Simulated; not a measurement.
## The interstitial Cu_i (void) in SiC (F-43m) at charge 0

How does the lattice of SiC (F-43m) respond to Cu_i (void) at charge 0, and which states lie at the filling edge? The model is a cell of 54 host atoms with 1 Cu put in.

Main program and level: unnamed code; plane-wave PAW DFT, r2SCAN; relaxation and single points of a defect supercell.

## 1. Starting point

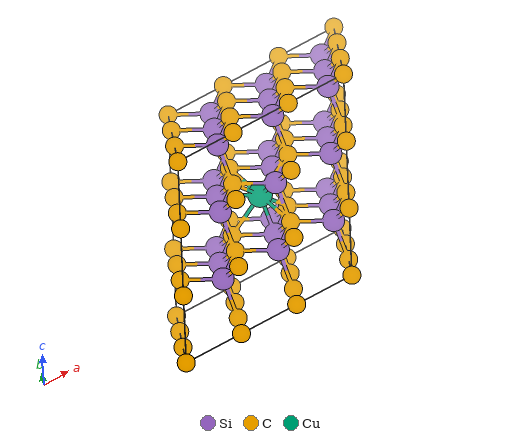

The cell as given, slightly off an axis (silicon purple, carbon orange, copper teal). Bonds to atoms that aren't drawn are left out. Some periodic images of atoms are drawn too.

The cell holds 55 atoms: 27 Si, 27 C and 1 Cu. Its edges and angles: a = 9.242 Å, b = 9.242 Å, c = 9.242 Å, α = 60.0°, β = 60.0°, γ = 60.0°. It derives from SiC (space group F-43m). Nearest the centre at fractional (0.250, 0.250, 0.917): Cu55 at 0.00 Å, Si25 at 1.89 Å, Si7 at 1.89 Å, Si19 at 1.89 Å, Si29 at 1.89 Å, C20 at 2.18 Å, C8 at 2.18 Å, C2 at 2.18 Å.

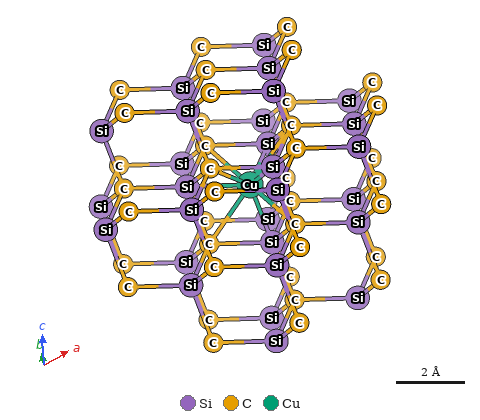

The atoms within 5 Å of the centre.

Screening for the image-charge correction: ε∞ = 7.06, ε0 = 10.43, computed on the host (DFPT, PBEsol, on the r2SCAN cell), and a cell off the functional's own equilibrium shifts the ionic part.

The cell's shortest repeat is 9.2 Å.

The run is spin-polarised, with the moment locked to 1 μB.

## 2. Relaxation, r2SCAN

Random displacements of about 0.05 Å break the site symmetry at the start, so that the relaxation can reach a distorted minimum if there is one. Forces are taken on a 2×2×2 shifted mesh. The electron count is odd, so at least one spin is unpaired; this run locks the moment at 1 μB.

q0_M1.relax/input.yaml reads:

```yaml
crystal:
  lattice:
    - [0.0, 6.53488873, 6.53488873]
    - [6.53488873, 0.0, 6.53488873]
    - [6.53488873, 6.53488873, 0.0]
  atoms:
    - { symbol: Si, position: [0.0, 0.0, 0.0] }
    - { symbol: C, position: [0.08333333, 0.08333333, 0.08333333] }
    - { symbol: Si, position: [0.0, 0.0, 0.33333333] }
    - { symbol: C, position: [0.08333333, 0.08333333, 0.41666667] }
    - { symbol: Si, position: [0.0, 0.0, 0.66666667] }
    - { symbol: C, position: [0.08333333, 0.08333333, 0.75] }
    - { symbol: Si, position: [0.0, 0.33333333, 0.0] }
    - { symbol: C, position: [0.08333333, 0.41666667, 0.08333333] }
    - { symbol: Si, position: [0.0, 0.33333333, 0.33333333] }
    - { symbol: C, position: [0.08333333, 0.41666667, 0.41666667] }
    - { symbol: Si, position: [0.0, 0.33333333, 0.66666667] }
    - { symbol: C, position: [0.08333333, 0.41666667, 0.75] }
    - { symbol: Si, position: [0.0, 0.66666667, 0.0] }
    - { symbol: C, position: [0.08333333, 0.75, 0.08333333] }
    - { symbol: Si, position: [0.0, 0.66666667, 0.33333333] }
    - { symbol: C, position: [0.08333333, 0.75, 0.41666667] }
    - { symbol: Si, position: [0.0, 0.66666667, 0.66666667] }
    - { symbol: C, position: [0.08333333, 0.75, 0.75] }
    - { symbol: Si, position: [0.33333333, 0.0, 0.0] }
    - { symbol: C, position: [0.41666667, 0.08333333, 0.08333333] }
    - { symbol: Si, position: [0.33333333, 0.0, 0.33333333] }
    - { symbol: C, position: [0.41666667, 0.08333333, 0.41666667] }
    - { symbol: Si, position: [0.33333333, 0.0, 0.66666667] }
    - { symbol: C, position: [0.41666667, 0.08333333, 0.75] }
    - { symbol: Si, position: [0.33333333, 0.33333333, 0.0] }
    - { symbol: C, position: [0.41666667, 0.41666667, 0.08333333] }
    - { symbol: Si, position: [0.33333333, 0.33333333, 0.33333333] }
    - { symbol: C, position: [0.41666667, 0.41666667, 0.41666667] }
    - { symbol: Si, position: [0.33333333, 0.33333333, 0.66666667] }
    - { symbol: C, position: [0.41666667, 0.41666667, 0.75] }
    - { symbol: Si, position: [0.33333333, 0.66666667, 0.0] }
    - { symbol: C, position: [0.41666667, 0.75, 0.08333333] }
    - { symbol: Si, position: [0.33333333, 0.66666667, 0.33333333] }
    - { symbol: C, position: [0.41666667, 0.75, 0.41666667] }
    - { symbol: Si, position: [0.33333333, 0.66666667, 0.66666667] }
    - { symbol: C, position: [0.41666667, 0.75, 0.75] }
    - { symbol: Si, position: [0.66666667, 0.0, 0.0] }
    - { symbol: C, position: [0.75, 0.08333333, 0.08333333] }
    - { symbol: Si, position: [0.66666667, 0.0, 0.33333333] }
    - { symbol: C, position: [0.75, 0.08333333, 0.41666667] }
    - { symbol: Si, position: [0.66666667, 0.0, 0.66666667] }
    - { symbol: C, position: [0.75, 0.08333333, 0.75] }
    - { symbol: Si, position: [0.66666667, 0.33333333, 0.0] }
    - { symbol: C, position: [0.75, 0.41666667, 0.08333333] }
    - { symbol: Si, position: [0.66666667, 0.33333333, 0.33333333] }
    - { symbol: C, position: [0.75, 0.41666667, 0.41666667] }
    - { symbol: Si, position: [0.66666667, 0.33333333, 0.66666667] }
    - { symbol: C, position: [0.75, 0.41666667, 0.75] }
    - { symbol: Si, position: [0.66666667, 0.66666667, 0.0] }
    - { symbol: C, position: [0.75, 0.75, 0.08333333] }
    - { symbol: Si, position: [0.66666667, 0.66666667, 0.33333333] }
    - { symbol: C, position: [0.75, 0.75, 0.41666667] }
    - { symbol: Si, position: [0.66666667, 0.66666667, 0.66666667] }
    - { symbol: C, position: [0.75, 0.75, 0.75] }
    - { symbol: Cu, position: [0.25, 0.25, 0.916667] }
  host:
    repeats: [3, 3, 3]
    atoms:
      - { symbol: Si, position: [0.0, 0.0, 0.0] }
      - { symbol: C, position: [0.25, 0.25, 0.25] }
basis:
  ecutwfc: 500
  xc_grid: 2
hamiltonian:
  xc: r2scan
  pseudopotentials: { kind: paw, paw: { folder: soft_1 } }
kpoints:
  mp_grid: { grid: [2, 2, 2], shift: [0.5, 0.5, 0.5] }
magnetization:
  spin_polarized: true
  initial_magnetization: 1
  spin_locking: { lock_magnetization: hard }
scf:
  occupations: { method: fixed }
  max_iter: 60
output:
  forces: true
  charged_corrections:
    epsilon: 7.06
    static_epsilon: 10.43
    defect_position: [0.25, 0.25, 0.916667]
relax:
  f_tol: 0.02
  max_steps: 80
  random_displacement: { amplitude: 0.05, seed: 3712 }
checkpoint:
  write: "../q0_M1.relax.run"
  compress: false
  write_wavefunctions: true
  write_every: 100000
```

Command:

```bash
$ dft run input.yaml --threads 4 --pin off --max-ram 7536MiB --backend cpu --events-out ev --progress --plain --runs-dir out
```

Numbers of over 12 decimals in the logs are rounded to 6 here.

Log:

```text
[... repeated set-up lines and file paths are left out, and long positions are rounded to six places ...]
Warning: This run holds its total moment fixed (magnetization.spin_locking.lock_magnetization: hard) and mixes its density by anderson or broyden (scf.mixing.algorithm, typed or taken by auto). [...]
Engine: dft, aarch64-unknown-linux-gnu
Pseudopotentials: kind: paw
Pseudopotential: Si, paw, valence charge 4, recommended cutoff 500 eV (meta_gga), soft_1/Si.paw
Pseudopotential: C, paw, valence charge 4, recommended cutoff 500 eV (meta_gga), soft_1/C.paw
Pseudopotential: Cu, paw, valence charge 19, recommended cutoff 500 eV (meta_gga), soft_1/Cu.paw
Functional definition: r2SCAN
  parameter k0 = 0.174
  parameter k1 = 0.065
  parameter a1 = 4.9479
  exchange = r2scan_x(k0 = k0, k1 = k1, a1 = a1)
  correlation = r2scan_c
Crystal: 55 atoms, lattice volume = 558.142 Å³
Basis set: ecut = 500 eV, 14163 PW (Γ), exchange–correlation on 144×144×144 points (8 copies of the dense FFT grid, shifted against one another)
Bands: 173, of which v1, the nominal top of the filled ones, is band 118 counted from 1 (117 counted from 0)
Symmetry: 1 space group operations
k-points: 4 of 8 (time reversal used)
Non-local potential: Si, projectors of the file, l = 0: 2, l = 1: 2, l = 2: 1
Non-local potential: C, projectors of the file, l = 0: 2, l = 1: 2, l = 2: 1
Non-local potential: Cu, projectors of the file, l = 0: 3, l = 1: 2, l = 2: 3, l = 3: 1
PAW form: soft (Blöchl's): semilocal exchange-correlation on the pseudo side does not see the compensation charge
PAW frozen core: Si, regenerated for the run's functional (the file was generated under x = pbe(κ = 0.804, μ = 0.219515), c = pbe(β = 0.066725))
PAW frozen core: C, regenerated for the run's functional (the file was generated under x = pbe(κ = 0.804, μ = 0.219515), c = pbe(β = 0.066725))
PAW frozen core: Cu, regenerated for the run's functional (the file was generated under x = pbe(κ = 0.804, μ = 0.219515), c = pbe(β = 0.066725))
PAW one-centre angular grid: Si, 302 points (default); XC on 160 Gauss nodes
PAW one-centre angular grid: C, 302 points (default); XC on 219 of its mesh's 2255 points in the sphere
PAW one-centre angular grid: Cu, 590 points (default); XC on 160 Gauss nodes
Initial density: superposition of atomic densities (chi_scale 0.1, normalization cell)
Starting moments: Σ|m| = 1 μB on 55 of 55 sites
Initial wavefunctions: pseudopotential atomic-orbital guess
Functional: x = r2scan, c = r2scan; τ floored in thin density (d = 2e-4 eV/Å³)
SCF iter   1: F=—  HF=-30721.936599 eV  |F-HF|=—  |Δ(HF+E_count)|=         —  Δρ=7.58e-2 (↑7.47e-2 ↓7.58e-2)  dr2=1.52e2  dr2_τ=3.83e0  dr2_m=4.46e-3  M=1.000 μB ∫|m|=1.000 μB  β_m=1.20  ethr=3.10e-3  ⟨swp⟩=5.0  Hψ=4796  notcnv=0  defer=416
preconditioner: auto → Resta (q_TF=auto, 2.362 Å⁻¹)  ε∞=4.0  [insulator: Δε(μ)=0.231 eV  Ē_g=13.601 eV  n_scr=136 (ndim 8)  ℏωp=23.7 eV  f_vac=0.000  ε∞_Penn≈4.0]
spin=Collinear: Resta preconditioning applied to the charge; magnetization (m = ρ↑ − ρ↓) channel mixes plain (no charge-response kernel on spin).
SCF iter   2: F=—  HF=-30692.958076 eV  |F-HF|=—  |Δ(HF+E_count)|=    2.90e1  Δρ=4.27e-2 (↑4.25e-2 ↓4.27e-2)  dr2=4.79e1  dr2_τ=1.94e-1  dr2_m=4.09e-4  M=1.000 μB ∫|m|=1.020 μB  β_m=1.20  ethr=3.10e-3  ⟨swp⟩=3.0  Hψ=2679  notcnv=0  defer=419  κ⁻¹=1.0e0(r=1)
SCF iter   3: F=—  HF=-30683.708300 eV  |F-HF|=—  |Δ(HF+E_count)|=    9.25e0  Δρ=1.88e-2 (↑1.88e-2 ↓1.88e-2)  dr2=6.70e0  dr2_τ=2.80e-2  dr2_m=1.30e-4  M=1.000 μB ∫|m|=1.045 μB  β_m=1.20  ethr=3.10e-3  ⟨swp⟩=3.0  Hψ=2461  notcnv=0  defer=418  κ⁻¹=1.8e-1(r=2)
SCF iter   4: F=—  HF=-30683.774609 eV  |F-HF|=—  |Δ(HF+E_count)|=   6.63e-2  Δρ=1.15e-2 (↑1.15e-2 ↓1.14e-2)  dr2=1.65e0  dr2_τ=9.93e-3  dr2_m=1.31e-4  M=1.000 μB ∫|m|=1.046 μB  β_m=1.20  ethr=2.85e-3  ⟨swp⟩=2.0  Hψ=1698  notcnv=0  defer=426  κ⁻¹=8.7e-3(r=3)
SCF iter   5: F=—  HF=-30684.033905 eV  |F-HF|=—  |Δ(HF+E_count)|=   2.59e-1  Δρ=5.47e-3 (↑5.37e-3 ↓5.47e-3)  dr2=3.83e-1  dr2_τ=1.94e-3  dr2_m=1.46e-4  M=1.000 μB ∫|m|=1.040 μB  β_m=1.20  ethr=7.02e-4  ⟨swp⟩=2.0  Hψ=1409  notcnv=0  defer=428  κ⁻¹=3.1e-3(r=4)
SCF iter   6: F=—  HF=-30684.105027 eV  |F-HF|=—  |Δ(HF+E_count)|=   7.11e-2  Δρ=1.18e-3 (↑1.18e-3 ↓1.11e-3)  dr2=1.82e-2  dr2_τ=8.78e-5  dr2_m=1.89e-5  M=1.000 μB ∫|m|=1.037 μB  β_m=1.20  ethr=1.63e-4  ⟨swp⟩=2.0  Hψ=1685  notcnv=0  defer=427  κ⁻¹=3.8e-5(r=5)
SCF iter   7: F=—  HF=-30684.102282 eV  |F-HF|=—  |Δ(HF+E_count)|=   2.74e-3  Δρ=5.19e-4 (↑4.92e-4 ↓5.19e-4)  dr2=3.60e-3  dr2_τ=5.54e-5  dr2_m=1.30e-5  M=1.000 μB ∫|m|=1.038 μB  β_m=1.20  ethr=7.73e-6  ⟨swp⟩=2.0  Hψ=1698  notcnv=0  defer=428  κ⁻¹=2.3e-5(r=6)
SCF iter   8: F=—  HF=-30684.102700 eV  |F-HF|=—  |Δ(HF+E_count)|=   4.18e-4  Δρ=3.49e-4 (↑3.22e-4 ↓3.49e-4)  dr2=1.10e-3  dr2_τ=2.82e-6  dr2_m=1.37e-6  M=1.000 μB ∫|m|=1.038 μB  β_m=1.20  ethr=1.53e-6  ⟨swp⟩=2.0  Hψ=1961  notcnv=0  defer=428  κ⁻¹=2.6e-6(r=7)
SCF iter   9: F=—  HF=-30684.103193 eV  |F-HF|=—  |Δ(HF+E_count)|=   4.93e-4  Δρ=2.40e-4 (↑2.40e-4 ↓2.02e-4)  dr2=5.19e-4  dr2_τ=2.14e-6  dr2_m=2.26e-6  M=1.000 μB ∫|m|=1.038 μB  β_m=1.20  ethr=4.67e-7  ⟨swp⟩=2.0  Hψ=1310  notcnv=0  defer=428  κ⁻¹=1.1e-6(r=8)
SCF iter  10: F=—  HF=-30684.103265 eV  |F-HF|=—  |Δ(HF+E_count)|=   7.21e-5  Δρ=9.78e-5 (↑9.71e-5 ↓9.78e-5)  dr2=1.24e-4  dr2_τ=2.33e-7  dr2_m=1.23e-8  M=1.000 μB ∫|m|=1.038 μB  β_m=1.20  ethr=2.21e-7  ⟨swp⟩=2.4  Hψ=1526  notcnv=0  defer=428  κ⁻¹=1.8e-7(r=8)
SCF iter  11: F=—  HF=-30684.103215 eV  |F-HF|=—  |Δ(HF+E_count)|=   5.03e-5  Δρ=2.59e-5 (↑2.59e-5 ↓2.22e-5)  dr2=1.01e-5  dr2_τ=1.17e-7  dr2_m=2.96e-8  M=1.000 μB ∫|m|=1.038 μB  β_m=1.20  ethr=5.27e-8  ⟨swp⟩=2.0  Hψ=1449  notcnv=0  defer=428  κ⁻¹=6.5e-7(r=8)
SCF iter  12: F=-30684.103216 eV  HF=-30684.103212 eV  |F-HF|=4.15e-6  |Δ(HF+E_count)|=   3.05e-6  Δρ=1.36e-5 (↑1.36e-5 ↓1.33e-5)  dr2=1.48e-6  dr2_τ=5.65e-9  dr2_m=1.17e-9  M=1.000 μB ∫|m|=1.038 μB  ethr=4.26e-9  ⟨swp⟩=4.0  Hψ=3982  notcnv=0
SCF 1 converged in 12 iterations: F = -30684.103216 eV  dr2 = 1.48e-6
  greatest PAW one-centre occupation: 1.002 electrons in one spin orbital (limit 2), on the Cu atom at site 54 (counted from 0), in its partial waves of l = 0
relax step   1: F+E_penalty+E_count = -30684.10321612 eV  Δ(F+E_penalty+E_count) = +0.000e0 eV  max|allowed force component| = 8.079e0 eV/Å  Δτ_max = 0.0000 Å  (12 SCF iters, dr2 threshold 1.00e-5 eV, accepted)
[... the SCF cycles and remarks between the steps are left out from here to the last step ...]
relax step   2: F+E_penalty+E_count = -30688.75257613 eV  Δ(F+E_penalty+E_count) = -4.649e0 eV  max|allowed force component| = 2.999e0 eV/Å  Δτ_max = 0.1619 Å  (9 SCF iters, dr2 threshold 1.00e-4 eV, accepted)
relax step   3: F+E_penalty+E_count = -30689.71987957 eV  Δ(F+E_penalty+E_count) = -9.673e-1 eV  max|allowed force component| = 6.354e-2 eV/Å  Δτ_max = 0.0750 Å  (7 SCF iters, dr2 threshold 1.00e-4 eV, accepted)
relax step   4: F+E_penalty+E_count = -30689.70479244 eV  Δ(F+E_penalty+E_count) = +1.509e-2 eV  max|allowed force component| = 2.395e-1 eV/Å  Δτ_max = 0.0278 Å  (10 SCF iters, rejected (line search))
relax step   5: F+E_penalty+E_count = -30689.72196079 eV  Δ(F+E_penalty+E_count) = -2.081e-3 eV  max|allowed force component| = 3.091e-2 eV/Å  Δτ_max = 0.0054 Å  (9 SCF iters, accepted)
SCF iter   1: F=—  HF=-30689.722307 eV  |F-HF|=—  |Δ(HF+E_count)|=         —  Δρ=5.53e-5 (↑5.53e-5 ↓5.03e-5)  dr2=6.13e-5  dr2_τ=1.59e-5  dr2_m=1.68e-6  M=1.000 μB ∫|m|=1.031 μB  β_m=1.20  ethr=1.38e-7  ⟨swp⟩=6.0  Hψ=3674  notcnv=0  defer=428
SCF iter   2: F=—  HF=-30689.722111 eV  |F-HF|=—  |Δ(HF+E_count)|=   1.96e-4  Δρ=3.91e-5 (↑3.91e-5 ↓3.63e-5)  dr2=3.38e-5  dr2_τ=4.28e-8  dr2_m=2.17e-7  M=1.000 μB ∫|m|=1.031 μB  β_m=1.20  ethr=2.61e-8  ⟨swp⟩=2.1  Hψ=2215  notcnv=0  defer=396  κ⁻¹=1.0e0(r=1)
SCF iter   3: F=—  HF=-30689.722106 eV  |F-HF|=—  |Δ(HF+E_count)|=   4.39e-6  Δρ=2.00e-5 (↑1.91e-5 ↓2.00e-5)  dr2=9.31e-6  dr2_τ=1.68e-8  dr2_m=7.23e-9  M=1.000 μB ∫|m|=1.031 μB  β_m=1.20  ethr=1.44e-8  ⟨swp⟩=2.2  Hψ=1784  notcnv=0  defer=396  κ⁻¹=2.7e-1(r=2)
SCF iter   4: F=—  HF=-30689.722105 eV  |F-HF|=—  |Δ(HF+E_count)|=   8.30e-7  Δρ=8.85e-6 (↑6.06e-6 ↓8.85e-6)  dr2=1.44e-6  dr2_τ=4.32e-9  dr2_m=2.75e-8  M=1.000 μB ∫|m|=1.031 μB  β_m=1.20  ethr=3.96e-9  ⟨swp⟩=2.2  Hψ=1730  notcnv=0  defer=396  κ⁻¹=1.6e-2(r=3)
SCF iter   5: F=—  HF=-30689.722106 eV  |F-HF|=—  |Δ(HF+E_count)|=   3.61e-7  Δρ=2.94e-6 (↑2.94e-6 ↓2.51e-6)  dr2=1.27e-7  dr2_τ=4.62e-10  dr2_m=4.59e-9  M=1.000 μB ∫|m|=1.031 μB  β_m=1.20  ethr=6.11e-10  ⟨swp⟩=2.0  Hψ=1898  notcnv=0  defer=396  κ⁻¹=1.1e-3(r=4)
SCF iter   6: F=—  HF=-30689.722106 eV  |F-HF|=—  |Δ(HF+E_count)|=   6.43e-8  Δρ=1.59e-6 (↑1.59e-6 ↓1.41e-6)  dr2=3.74e-8  dr2_τ=1.66e-10  dr2_m=1.20e-9  M=1.000 μB ∫|m|=1.031 μB  β_m=1.20  ethr=4.26e-11  ⟨swp⟩=4.0  Hψ=3758  notcnv=0  κ⁻¹=5.7e-4(r=5)
SCF iter   7: F=-30689.722106 eV  HF=-30689.722106 eV  |F-HF|=4.22e-10  |Δ(HF+E_count)|=   2.00e-8  Δρ=6.05e-7 (↑5.94e-7 ↓6.05e-7)  dr2=7.32e-9  dr2_τ=3.18e-11  dr2_m=8.28e-11  M=1.000 μB ∫|m|=1.031 μB  ethr=1.59e-11  ⟨swp⟩=3.5  Hψ=3263  notcnv=0
SCF 6 converged in 7 iterations: F = -30689.722106 eV  dr2 = 7.32e-9
relax step   6: F+E_penalty+E_count = -30689.72210578 eV  Δ(F+E_penalty+E_count) = -1.450e-4 eV  max|allowed force component| = 1.203e-2 eV/Å  Δτ_max = 0.0014 Å  (7 SCF iters, accepted)
NSCF: frozen V_eff on 4 k-points
the band table was solved once a step of the walk had ended and its energy, with any forces and stress, was formed, with the checks that follow a solve (8039 applications of the Hamiltonian). They found nothing against the state; [...]
iter 1 solved again at ethr=3.13e-12 eV; its pass at ethr=3.10e-3 eV (dr2=7.35e-9 eV) is discarded
SCF iter   1: F=—  HF=-30689.722106 eV  |F-HF|=—  |Δ(HF+E_count)|=         —  Δρ=6.06e-7 (↑5.94e-7 ↓6.06e-7)  dr2=7.34e-9  dr2_τ=3.18e-11  dr2_m=8.34e-11  M=1.000 μB ∫|m|=1.031 μB  β_m=1.20  ethr=3.13e-12  ⟨swp⟩=2.0  Hψ=4684  notcnv=0
SCF iter   2: F=-30689.722106 eV  HF=-30689.722106 eV  |F-HF|=6.37e-10  |Δ(HF+E_count)|=  8.84e-10  Δρ=4.38e-7 (↑4.35e-7 ↓4.38e-7)  dr2=3.85e-9  dr2_τ=1.23e-11  dr2_m=4.71e-12  M=1.000 μB ∫|m|=1.031 μB  ethr=3.13e-12  ⟨swp⟩=2.0  Hψ=2356  notcnv=0
SCF 7 converged in 2 iterations: F = -30689.722106 eV  dr2 = 3.85e-9
NSCF: frozen V_eff on 4 k-points
the band table was solved once a step of the walk had ended and its energy, with any forces and stress, was formed, with the checks that follow a solve (5050 applications of the Hamiltonian). They found nothing against the state; [...]
SCF converged after 2 iterations
Stability not checked: this state was not tested for a lower state beside it, because the mixer in use, unlike msr1, does not test its closes by its own steps (another_mixer; see scf.mixing.algorithm and scf.lower_state_search)
Magnetization: 1.0000 μB (118.0000 up, 117.0000 down)
Absolute magnetization: 1.0366 μB (∫|ρ↑−ρ↓|, with the PAW one-centre terms)
Spin contamination: 0.0009 ħ² per cell (⟨S²⟩ above its minimum at these occupations)
Per-site moments (μB) at R_I (Å): [(0.00417299, 0.775210), (0.00314711, 0.774459), (0.00431915, 0.774459), [... 52 left out ...]
Free energy (F): -30689.722106 eV
Harris-Foulkes:  -30689.722106 eV  (|F-HF|=6.37e-10)
Internal energy: -30689.722106 eV  (E = F + TS)
E sigma→0 (E₀):  -30689.722106 eV
Fermi energy:    12.154288 (↑ 12.386769, ↓ 10.048339) eV
--- Per-component energies (eV) ---
  E_band       = 244.533147
  E_kinetic    = 3893.293139
  E_local      = -10379.011632  (includes V_loc(G=0)·N_el)
  E_nonlocal   = 2100.730891
  E_hartree    = 4406.037001
  E_xc         = -2808.226221
  E_vxc        = -3282.739837  (∫ρ·V_xc dr)
  E_paw        = -18578.399980  (= ΣΔE_a)
  E_vpaw       = -1054.595396  (= ΣTr[D̂ρ^β])
  E_aug_tail   = 0.000843  (compensation charges beyond the density's cutoff)
  E_vtau       = 154.780648  (kinetic-family band-sum trace: ∫τ·v_τ [+ j·A + Jᵃ·Aᵃ] dr)
  E_ewald      = -9321.112452
  E_core_change = -3.033695  (= ΣΔE_core)
  E_smearing   = -0.000000  (= −TS)
  E_closure    = -0.000000  (closes the sum)
  Σ components = -30689.722106   (vs F -30689.722106, Δ=0.00e0)
--- Forces (eV/Å), atoms counted from 1 ---
  atom   1  Si     0.00413645     0.00022478     0.00631382
  atom   2  C      0.00224387    -0.00226794     0.00066622
  [... 4 atoms left out ...]
  atom   7  Si    -0.00699291    -0.00330731     0.00071814
  atom   8  C      0.00468360    -0.00088833    -0.00424377
  [... 10 atoms left out ...]
  atom  19  Si     0.00385855    -0.00172502     0.00018729
  atom  20  C     -0.00108363     0.00038054     0.00207829
  [... 3 atoms left out ...]
  atom  24  C      0.00297849     0.00180953    -0.00263419
  atom  25  Si    -0.00971871    -0.00140378     0.00972307
  [... 3 atoms left out ...]
  atom  29  Si     0.00501295     0.00375210     0.00513741
  atom  30  C      0.00082127     0.00051066     0.00203506
  [... 24 atoms left out ...]
  atom  55  Cu    -0.00909197    -0.00011218    -0.01202578
  max |Σ_I F_I| component: 1.54e-3 eV/Å
--- Band table (eV; the first three rows and the last of 8) ---
  k-point 0 ↑: bands = ["-106.8571", "-62.7451", "-62.7411", "-62.7381", [... 165 left out ...] "18.6222", "18.6249", "18.7002", "18.9654"]
  k-point 1 ↑: bands = ["-106.8571", "-62.7451", "-62.7411", "-62.7381", [... 165 left out ...] "18.3438", "18.4348", "18.5636", "18.6725"]
  [... further k-points left out ...]
--- Relaxed structure (6 steps of the walk, 5 accepted, 0 SCFs on fresh bases) ---
  F+E_penalty+E_count = -30689.72210578 eV   max|allowed force component| = 1.203e-2 eV/Å
  atoms:
    - { symbol: Si, position: [-0.000637, -0.000325, -0.000564] }
    - { symbol: C, position: [0.080793, 0.081030, 0.085678] }
    [... 4 atoms left out ...]
    - { symbol: Si, position: [-0.024404, 0.340976, 0.008854] }
    - { symbol: C, position: [0.080725, 0.419623, 0.085763] }
    [... 10 atoms left out ...]
    - { symbol: Si, position: [0.341821, -0.023656, 0.007208] }
    - { symbol: C, position: [0.418859, 0.081337, 0.085872] }
    [... 3 atoms left out ...]
    - { symbol: C, position: [0.418888, 0.081402, 0.747164] }
    - { symbol: Si, position: [0.340974, 0.341685, 0.008278] }
    [... 3 atoms left out ...]
    - { symbol: Si, position: [0.340462, 0.342416, 0.642128] }
    - { symbol: C, position: [0.418991, 0.419411, 0.747559] }
    [... 24 atoms left out ...]
    - { symbol: Cu, position: [0.249873, 0.250782, 0.916159] }
```

Run time: 7 min. Hardware: 4 threads of Arm Neoverse V1, shared host; peak memory 3.5 GiB; 27 min of CPU time.

(Continued in part 2 of 2.)

[Logs are printed without paths, hosts, clocks, repeated set-up lines and the standing remarks that a program may print on its own settings, such as how far it seeks lower states.]

[Hosts, paths, dates, database ids (printed as entryN), source tags and the programs' standing remarks are cut or masked in the printed files.]

[A defect's name tells the site on which it was built; relaxed atoms can leave that site.]

[For some hosts the program warned that the k-mesh of the response run may be too coarse for force constants and the static dielectric constant; such warnings are not shown here.]
